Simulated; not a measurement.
# PH (singlet): one geometry, many settings at distance P1–H2 = 1.555 Å

Aim: run PH (singlet) at one geometry under a spread of methods and options, and see what each costs and gives.

Method: the settings change from run to run; program: unnamed code, Gaussian basis.

24 further runs of the same task are left out: 4 for a known fault of the program, 17 that didn't finish, 3 set aside as unsound or not needed. Runs told in other sessions of the task aren't counted.

**1. The geometry**

The geometry derives from a PBE0/def2-TZVP stationary point (not a proven minimum). One bond is set to the value named and the two fragments are kept rigid.

2 atoms, charge 0, spin multiplicity 1.

Atoms are counted from 1 here; the program's logs count them from 0.

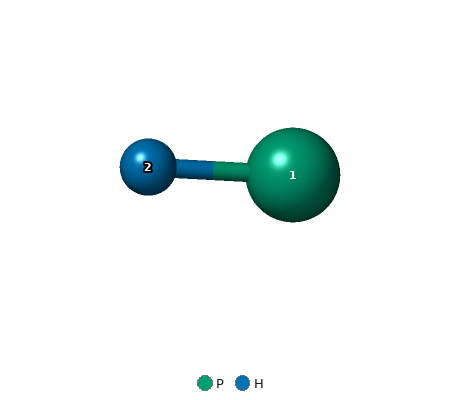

The geometry (phosphorus teal, hydrogen blue); atoms are numbered from 1 in the order of the file.

**2. CISDT/def2-SVP**

in.yaml

```yaml
crystal:
  periodic: [false, false, false]
  atoms:
    - {symbol: P, position_ang: [0.000000, 0.000000, 0.000000]}
    - {symbol: H, position_ang: [0.000000, 0.000000, 1.555000]}
basis:
  gaussian: {orbitals: def2-SVP, point_charges: [{charge: -1.00, position_ang: [4.966, 0.092, -0.816]}]}
correlation: {active_space: {ras: {orbitals: [3, 0, 15], electrons: 6, max_holes: 3, max_particles: 3}, fixed_orbitals: true}}
```

Launch:

```console
> dft run in.yaml --threads 1 --pin off --events-out ev --progress --plain --max-ram 2393MiB
```

The log of the run:

```text
Functional definition: HF
  name "HF"
  cite "Fock, Z. Phys. 61, 126 (1930) doi:10.1007/BF01340294"
  parent pbe
  exchange = exact_x
  correlation = 0
211 factors; integrals over basis functions are off by at most 1.8e-3 eV
mean field evaluation 1: about -9281.5845 eV, gradient 5.8e0 eV
mean field evaluation 2: about -9281.5850 eV, gradient 5.8e0 eV
mean field evaluation 4: about -9281.7463 eV, gradient 3.0e-1 eV
mean field evaluation 8: about -9281.7468 eV, gradient 2.7e-6 eV
mean field evaluation 16: about -9281.6253 eV, gradient 2.0e0 eV
mean field evaluation 32: about -9281.7473 eV, gradient 1.6e-2 eV
mean field -9281.74676356 eV, -341.0979021670 hartree, gradient 1.0e-6 eV, S^2 0.000000; 5 other end points of the search recorded, 0 dependent functions left out
reference -9281.74676356 eV, -341.0979021670 hartree; 8, 8 occupied and 15, 15 virtual orbitals, 211 factors
state -9285.27019380 eV, -341.2273858401 hartree
Total energy: -9285.27019380 eV, -341.2273858401 hartree
```

It took 0.3 s on 1 thread of Intel Xeon at 2.60GHz, shared host.

From the report: 32,006 determinants.

**3. BCCD on RHF/def2-mTZVP**

in.yaml

```yaml
crystal:
  periodic: [false, false, false]
  atoms:
    - {symbol: P, position_ang: [0.000000, 0.000000, 0.000000]}
    - {symbol: H, position_ang: [0.000000, 0.000000, 1.555000]}
basis:
  gaussian: {orbitals: def2-mTZVP}
magnetization: {spin_polarized: false}
correlation: {method: bccd, electrons: all}
```

The command is unchanged.

The log of the run:

```text
Functional definition: HF
  name "HF"
  cite "Fock, Z. Phys. 61, 126 (1930) doi:10.1007/BF01340294"
  parent pbe
  exchange = exact_x
  correlation = 0
210 factors; integrals over basis functions are off by at most 7.9e-4 eV
mean field evaluation 1: about -9284.4175 eV, gradient 6.0e0 eV
mean field evaluation 2: about -9284.4179 eV, gradient 6.0e0 eV
mean field evaluation 4: about -9284.6105 eV, gradient 3.7e-1 eV
mean field evaluation 8: about -9284.6111 eV, gradient 1.5e-4 eV
mean field evaluation 16: about -9283.9869 eV, gradient 1.1e1 eV
mean field evaluation 32: about -9284.6108 eV, gradient 2.0e-1 eV
mean field -9284.61114455 eV, -341.2031662266 hartree, gradient 2.0e-6 eV, S^2 0.000000; 2 other end points of the search recorded, 0 dependent functions left out; unrestricted orbitals would lower it
unrestricted determinant -9286.08117946 eV, -341.2571890133 hartree, S^2 1.0160
reference -9284.61114455 eV, -341.2031662266 hartree; 8, 8 occupied and 17, 17 virtual orbitals, 210 factors
second order -3.13263332 eV of doubles, -0.00000000 eV of singles
cycle   1  -3.59066901 eV  change   -4.6e-1 eV  update   6.3e-2
cycle   2  -3.81720527 eV  change   -2.3e-1 eV  update   3.3e-2
cycle   3  -3.84768588 eV  change   -3.0e-2 eV  update   2.1e-2
cycle   4  -3.87944819 eV  change   -3.2e-2 eV  update   1.7e-2
cycle   5  -3.92011843 eV  change   -4.1e-2 eV  update   1.1e-2
cycle   6  -3.92700320 eV  change   -6.9e-3 eV  update   2.8e-3
cycle   7  -3.93028184 eV  change   -3.3e-3 eV  update   7.9e-4
cycle   8  -3.92979744 eV  change    4.8e-4 eV  update   2.5e-4
cycle   9  -3.92982455 eV  change   -2.7e-5 eV  update   6.4e-5
cycle  10  -3.92983854 eV  change   -1.4e-5 eV  update   1.7e-5
Total energy: -9288.54098309 eV, -341.3475851293 hartree
```

Run time: 0.33 s. Hardware: 1 thread of Intel Xeon at 2.60GHz, shared host.

From the report: correlation -3.9298 eV; largest double amplitude 0.35.

**4. MP2 on UHF/cc-pVTZ**

in.yaml

```yaml
crystal:
  periodic: [false, false, false]
  atoms:
    - {symbol: P, position_ang: [0.000000, 0.000000, 0.000000]}
    - {symbol: H, position_ang: [0.000000, 0.000000, 1.555000]}
basis:
  gaussian: {orbitals: cc-pVTZ}
magnetization: {spin_polarized: true, initial_magnetization: 0}
hamiltonian: {pseudopotentials: {relativity: none}}
correlation: {method: mp2, electrons: all}
output: {forces: true}
```

Same command.

The log of the run:

```text
Functional definition: HF
  name "HF"
  cite "Fock, Z. Phys. 61, 126 (1930) doi:10.1007/BF01340294"
  parent pbe
  exchange = exact_x
  correlation = 0
270 factors; integrals over basis functions are off by at most 9.0e-4 eV
mean field evaluation 1: about -9284.7577 eV, gradient 4.8e0 eV
mean field evaluation 2: about -9284.7583 eV, gradient 4.8e0 eV
mean field evaluation 4: about -9284.9815 eV, gradient 3.2e-1 eV
mean field evaluation 8: about -9284.9824 eV, gradient 4.9e-4 eV
mean field evaluation 16: about -9286.5699 eV, gradient 4.5e-2 eV
mean field evaluation 32: about -9286.5700 eV, gradient 2.0e-3 eV
mean field evaluation 64: about -9286.5676 eV, gradient 4.1e-1 eV
mean field -9286.56998605 eV, -341.2751523241 hartree, gradient 2.7e-6 eV, S^2 1.036447; 7 other end points of the search recorded, 0 dependent functions left out
reference -9286.56998605 eV, -341.2751523241 hartree; 8, 8 occupied and 40, 40 virtual orbitals, 270 factors
second order -3.91516367 eV of doubles, -0.00000000 eV of singles
the calculation of the forces begins
Total energy: -9290.48514972 eV, -341.4190319351 hartree
Atom 0 at     0.000000     0.000000     0.000000 Å, force    -0.000000     0.000000     2.179931 eV/Å
Atom 1 at     0.000000     0.000000     1.555000 Å, force     0.000000    -0.000000    -2.179931 eV/Å
Dipole moment:     0.000000     0.000000     0.066878 e Å
```

It took 0.6 s on 1 thread of Intel Xeon at 2.60GHz, shared host.

From the report: ⟨S²⟩ of the determinant 1.036 (pure singlet: 0.00). The determinant of MP2 (⟨S²⟩ 1.04) is far from a pure spin state, so its energy mixes those of several spin states; that is harmless only where they are near-degenerate.

**5. MP2 on UHF/def2-SVP**

in.yaml

```yaml
crystal:
  periodic: [false, false, false]
  atoms:
    - {symbol: P, position_ang: [0.000000, 0.000000, 0.000000]}
    - {symbol: H, position_ang: [0.000000, 0.000000, 1.555000]}
basis:
  gaussian: {orbitals: def2-SVP}
magnetization: {spin_polarized: true, initial_magnetization: 0}
correlation: {method: mp2, electrons: outside_noble_gas}
```

Launched as before.

The log of the run:

```text
Functional definition: HF
  name "HF"
  cite "Fock, Z. Phys. 61, 126 (1930) doi:10.1007/BF01340294"
  parent pbe
  exchange = exact_x
  correlation = 0
211 factors; integrals over basis functions are off by at most 1.8e-3 eV
mean field evaluation 1: about -9281.4564 eV, gradient 4.1e0 eV
mean field evaluation 2: about -9281.4568 eV, gradient 4.1e0 eV
mean field evaluation 4: about -9281.6153 eV, gradient 2.1e-1 eV
mean field evaluation 8: about -9281.6157 eV, gradient 1.5e-5 eV
mean field evaluation 16: about -9283.1725 eV, gradient 3.0e-2 eV
mean field evaluation 32: about -9283.1725 eV, gradient 5.6e-3 eV
mean field evaluation 64: about -9283.1725 eV, gradient 2.7e-6 eV
mean field -9283.17250568 eV, -341.1502972235 hartree, gradient 2.2e-6 eV, S^2 1.021390; 7 other end points of the search recorded, 0 dependent functions left out
5 core orbitals not correlated: weight in the atoms' cores, before any rotation towards them, 1.000 or more for the frozen orbitals, at most 0.000 for the correlated occupied ones
reference -9283.17250568 eV, -341.1502972235 hartree; 3, 3 occupied and 15, 15 virtual orbitals, 211 factors
second order -2.13210444 eV of doubles, -0.00000000 eV of singles
Total energy: -9285.30461012 eV, -341.2286506163 hartree
```

Run time: 0.21 s. Hardware: 1 thread of Intel Xeon at 2.60GHz, shared host.

From the report: ⟨S²⟩ of the determinant 1.021 (pure singlet: 0.00). The determinant of MP2 (⟨S²⟩ 1.02) is far from a pure spin state, so its energy mixes those of several spin states; that is harmless only where they are near-degenerate.

**6. CCSDT(Q)/B on RHF/cc-pVDZ**

in.yaml

```yaml
crystal:
  periodic: [false, false, false]
  atoms:
    - {symbol: P, position_ang: [0.000000, 0.000000, 0.000000]}
    - {symbol: H, position_ang: [0.000000, 0.000000, 1.555000]}
basis:
  gaussian: {orbitals: cc-pVDZ}
magnetization: {spin_polarized: false}
correlation: {method: ccsdt_q_b, electrons: outside_noble_gas}
accuracy: high
scf: {omitted_lower_state_checks: [cluster_reference]}
output: {forces: true}
```

The command is unchanged.

The log of the run:

```text
Functional definition: HF
  name "HF"
  cite "Fock, Z. Phys. 61, 126 (1930) doi:10.1007/BF01340294"
  parent pbe
  exchange = exact_x
  correlation = 0
these checks for a lower state are left out or cut short: cluster_reference
412 factors; integrals over basis functions are off by at most 3.5e-9 eV
mean field evaluation 1: about -9284.4838 eV, gradient 5.6e0 eV
mean field evaluation 2: about -9284.4840 eV, gradient 5.6e0 eV
mean field evaluation 4: about -9284.6509 eV, gradient 2.9e-1 eV
mean field evaluation 8: about -9284.6505 eV, gradient 8.7e-9 eV
mean field evaluation 16: about -9284.6504 eV, gradient 1.4e-1 eV
mean field -9284.65048716 eV, -341.2046120410 hartree, gradient 4.2e-8 eV, S^2 0.000000; 2 other end points of the search recorded, 0 dependent functions left out; unrestricted orbitals would lower it
5 core orbitals not correlated: weight in the atoms' cores, before any rotation towards them, 1.000 or more for the frozen orbitals, at most 0.000 for the correlated occupied ones
reference -9284.65048716 eV, -341.2046120410 hartree; 3, 3 occupied and 15, 15 virtual orbitals, 412 factors
second order -2.60855092 eV of doubles, -0.00000000 eV of singles
cycle   1  -3.12871771 eV  change   -5.2e-1 eV  update   6.8e-2
cycle   2  -3.44497000 eV  change   -3.2e-1 eV  update   3.8e-2
cycle   3  -3.48484341 eV  change   -4.0e-2 eV  update   2.5e-2
cycle   4  -3.51352500 eV  change   -2.9e-2 eV  update   2.3e-2
cycle   5  -3.59337212 eV  change   -8.0e-2 eV  update   2.2e-2
cycle   6  -3.81632111 eV  change   -2.2e-1 eV  update   1.8e-2
cycle   7  -3.78761090 eV  change    2.9e-2 eV  update   6.8e-3
cycle   8  -3.84820955 eV  change   -6.1e-2 eV  update   5.2e-3
cycle   9  -3.81670090 eV  change    3.2e-2 eV  update   2.2e-3
cycle  10  -3.83179782 eV  change   -1.5e-2 eV  update   1.8e-3
cycle  11  -3.83273872 eV  change   -9.4e-4 eV  update   2.5e-4
cycle  12  -3.83278141 eV  change   -4.3e-5 eV  update   6.5e-5
cycle  13  -3.83296228 eV  change   -1.8e-4 eV  update   2.4e-5
cycle  14  -3.83289185 eV  change    7.0e-5 eV  update   1.1e-5
cycle  15  -3.83288494 eV  change    6.9e-6 eV  update   2.2e-6
cycle  16  -3.83288936 eV  change   -4.4e-6 eV  update   6.7e-7
cycle  17  -3.83288470 eV  change    4.7e-6 eV  update   4.8e-7
cycle  18  -3.83288657 eV  change   -1.9e-6 eV  update   3.1e-7
cycle  19  -3.83288615 eV  change    4.2e-7 eV  update   8.5e-8
cycle  20  -3.83288566 eV  change    4.9e-7 eV  update   2.2e-7
cycle  21  -3.83288559 eV  change    6.4e-8 eV  update   1.7e-7
cycle  22  -3.83288639 eV  change   -8.0e-7 eV  update   1.2e-7
cycle  23  -3.83288661 eV  change   -2.2e-7 eV  update   3.5e-8
cycle  24  -3.83288670 eV  change   -9.4e-8 eV  update   1.0e-8
cycle  25  -3.83288671 eV  change   -4.9e-9 eV  update   2.7e-9
cycle  26  -3.83288670 eV  change    1.1e-8 eV  update   2.7e-9
cycle  27  -3.83288669 eV  change    8.9e-9 eV  update   1.5e-9
cycle  28  -3.83288668 eV  change    5.2e-9 eV  update  4.5e-10
cycle  29  -3.83288668 eV  change   -1.4e-9 eV  update  1.7e-10
cycle  30  -3.83288668 eV  change   2.5e-11 eV  update  1.3e-11
perturbative correction -0.00813470 eV, -0.0002989447 hartree
WARN: these amplitudes may be one of several solutions (largest doubles amplitude 0.96, level shift 0.00 eV)
the calculation of the forces begins
Total energy: -9288.49150855 eV, -341.3457669734 hartree
Atom 0 at     0.000000     0.000000     0.000000 Å, force     0.000000    -0.000000     1.743061 eV/Å
Atom 1 at     0.000000     0.000000     1.555000 Å, force    -0.000000     0.000000    -1.743061 eV/Å
Dipole moment:    -0.000000     0.000000     0.067329 e Å
Checks for a lower state left out: cluster_reference
```

It took 1.6 s on 1 thread of Intel Xeon at 2.60GHz, shared host.

From the report: correlation -3.8410 eV; T1 0.010; largest double amplitude 0.96. The report flags that the cluster equations may have other roots.

**7. MRCISD+Q(6,4)/6-31G***

in.yaml

```yaml
crystal:
  periodic: [false, false, false]
  atoms:
    - {symbol: P, position_ang: [0.000000, 0.000000, 0.000000]}
    - {symbol: H, position_ang: [0.000000, 0.000000, 1.555000]}
basis:
  gaussian: {orbitals: "6-31G*"}
correlation: {method: fic_mrcisd_q, electrons: outside_noble_gas, active_space: {window: {electrons: 6, orbitals: 4}}}
accuracy: high
```

The command is unchanged.

The log of the run:

```text
Functional definition: HF
  name "HF"
  cite "Fock, Z. Phys. 61, 126 (1930) doi:10.1007/BF01340294"
  parent pbe
  exchange = exact_x
  correlation = 0
318 factors; integrals over basis functions are off by at most 3.4e-9 eV
mean field evaluation 1: about -9283.8804 eV, gradient 5.7e0 eV
mean field evaluation 2: about -9283.8811 eV, gradient 5.7e0 eV
mean field evaluation 4: about -9284.0506 eV, gradient 3.1e-1 eV
mean field evaluation 8: about -9284.0509 eV, gradient 8.1e-5 eV
mean field evaluation 16: about -9284.0509 eV, gradient 8.8e-3 eV
mean field -9284.05086164 eV, -341.1825762094 hartree, gradient 1.7e-8 eV, S^2 0.000000; 2 other end points of the search recorded, 0 dependent functions left out; unrestricted orbitals would lower it
reference -9284.05086164 eV, -341.1825762094 hartree; 8, 8 occupied and 13, 13 virtual orbitals, 318 factors
state -9284.67473022 eV, -341.2055029572 hartree
contracted CI cycle   1: correlation 0.00000000 eV, 0.0000000000 hartree, residual 1.13e1 eV
contracted CI cycle   2: correlation -2.50246660 eV, -0.0919639514 hartree, residual 2.14e0 eV
contracted CI cycle   3: correlation -2.61193585 eV, -0.0959868720 hartree, residual 5.86e-1 eV
contracted CI cycle   4: correlation -2.62240135 eV, -0.0963714721 hartree, residual 1.46e-1 eV
contracted CI cycle   5: correlation -2.62292425 eV, -0.0963906882 hartree, residual 3.57e-2 eV
contracted CI cycle   6: correlation -2.62295543 eV, -0.0963918341 hartree, residual 8.63e-3 eV
contracted CI cycle   7: correlation -2.62295722 eV, -0.0963918999 hartree, residual 1.93e-3 eV
contracted CI cycle   8: correlation -2.62295731 eV, -0.0963919033 hartree, residual 4.31e-4 eV
contracted CI cycle   9: correlation -2.62295731 eV, -0.0963919034 hartree, residual 9.60e-5 eV
contracted CI cycle  10: correlation -2.62295732 eV, -0.0963919034 hartree, residual 2.30e-5 eV
contracted CI cycle  11: correlation -2.62295732 eV, -0.0963919034 hartree, residual 4.16e-6 eV
contracted CI cycle  12: correlation -2.62295732 eV, -0.0963919034 hartree, residual 7.93e-7 eV
contracted CI cycle   1: correlation 0.00000000 eV, 0.0000000000 hartree, residual 1.13e1 eV
contracted CI cycle   2: correlation -2.50246660 eV, -0.0919639514 hartree, residual 2.14e0 eV
contracted CI cycle   3: correlation -2.61193585 eV, -0.0959868720 hartree, residual 5.86e-1 eV
contracted CI cycle   4: correlation -2.62240135 eV, -0.0963714721 hartree, residual 1.46e-1 eV
contracted CI cycle   5: correlation -2.62292425 eV, -0.0963906882 hartree, residual 3.57e-2 eV
contracted CI cycle   6: correlation -2.62295543 eV, -0.0963918341 hartree, residual 8.63e-3 eV
contracted CI cycle   7: correlation -2.62295722 eV, -0.0963918999 hartree, residual 1.93e-3 eV
contracted CI cycle   8: correlation -2.62295731 eV, -0.0963919033 hartree, residual 4.31e-4 eV
contracted CI cycle   9: correlation -2.62295731 eV, -0.0963919034 hartree, residual 9.60e-5 eV
contracted CI cycle  10: correlation -2.62295732 eV, -0.0963919034 hartree, residual 2.30e-5 eV
contracted CI cycle  11: correlation -2.62295732 eV, -0.0963919034 hartree, residual 4.16e-6 eV
contracted CI cycle  12: correlation -2.62295732 eV, -0.0963919034 hartree, residual 7.93e-7 eV
state -9284.67473022 eV, -341.2055029572 hartree; corrected -9287.46144335 eV, -341.3079127755 hartree
state -9284.59537360 eV, -341.2025866549 hartree
contracted CI cycle   1: correlation 0.00000000 eV, 0.0000000000 hartree, residual 1.06e1 eV
contracted CI cycle   2: correlation -2.16731201 eV, -0.0796472473 hartree, residual 2.50e0 eV
contracted CI cycle   3: correlation -2.31510543 eV, -0.0850785552 hartree, residual 9.83e-1 eV
contracted CI cycle   4: correlation -2.35493164 eV, -0.0865421417 hartree, residual 6.90e-1 eV
contracted CI cycle   5: correlation -2.37920762 eV, -0.0874342673 hartree, residual 7.65e-1 eV
contracted CI cycle   6: correlation -2.40732234 eV, -0.0884674643 hartree, residual 6.75e-1 eV
contracted CI cycle   7: correlation -2.42253103 eV, -0.0890263734 hartree, residual 3.35e-1 eV
contracted CI cycle   8: correlation -2.42565350 eV, -0.0891411219 hartree, residual 1.52e-1 eV
contracted CI cycle   9: correlation -2.42632524 eV, -0.0891658081 hartree, residual 6.59e-2 eV
contracted CI cycle  10: correlation -2.42641584 eV, -0.0891691374 hartree, residual 2.09e-2 eV
contracted CI cycle  11: correlation -2.42642365 eV, -0.0891694244 hartree, residual 6.47e-3 eV
contracted CI cycle  12: correlation -2.42642448 eV, -0.0891694550 hartree, residual 1.92e-3 eV
contracted CI cycle  13: correlation -2.42642457 eV, -0.0891694582 hartree, residual 9.60e-4 eV
contracted CI cycle  14: correlation -2.42642462 eV, -0.0891694600 hartree, residual 1.05e-3 eV
contracted CI cycle  15: correlation -2.42642467 eV, -0.0891694618 hartree, residual 7.71e-4 eV
contracted CI cycle  16: correlation -2.42642468 eV, -0.0891694623 hartree, residual 2.71e-4 eV
contracted CI cycle  17: correlation -2.42642468 eV, -0.0891694624 hartree, residual 7.04e-5 eV
contracted CI cycle  18: correlation -2.42642468 eV, -0.0891694624 hartree, residual 2.41e-5 eV
contracted CI cycle  19: correlation -2.42642468 eV, -0.0891694624 hartree, residual 1.02e-5 eV
contracted CI cycle  20: correlation -2.42642468 eV, -0.0891694624 hartree, residual 3.70e-6 eV
contracted CI cycle  21: correlation -2.42642468 eV, -0.0891694624 hartree, residual 1.82e-6 eV
contracted CI cycle  22: correlation -2.42642468 eV, -0.0891694624 hartree, residual 1.15e-6 eV
contracted CI cycle  23: correlation -2.42642468 eV, -0.0891694624 hartree, residual 9.56e-7 eV
contracted CI cycle  24: correlation -2.42642468 eV, -0.0891694624 hartree, residual 7.46e-7 eV
contracted CI cycle  25: correlation -2.42642468 eV, -0.0891694624 hartree, residual 2.89e-7 eV
contracted CI cycle  26: correlation -2.42642468 eV, -0.0891694624 hartree, residual 7.26e-8 eV
contracted CI cycle  27: correlation -2.42642468 eV, -0.0891694624 hartree, residual 1.93e-8 eV
state -9284.59537360 eV, -341.2025866549 hartree; corrected -9287.36581230 eV, -341.3043983992 hartree
state -9284.67473022 eV, -341.2055029572 hartree; corrected -9287.46144335 eV, -341.3079127755 hartree
1 active orbitals were swapped for others, from the solution at -9284.59535888 eV, -341.2025861141 hartree to that at -9284.67473022 eV, -341.2055029572 hartree; typed "places" are swapped only where nearly empty or full, and so, without "given_window_search", are "orbital_numbers", "shells" and a window whose orbitals a file names under [Active]
Total energy: -9287.46144335 eV, -341.3079127755 hartree
```

Run time: 0.72 s. Hardware: 1 thread of Intel Xeon at 2.60GHz, shared host.

From the report: 2 determinants; active occupations 2.00, 2.00, 1.00, 1.00.

[end of part 1 of 2]
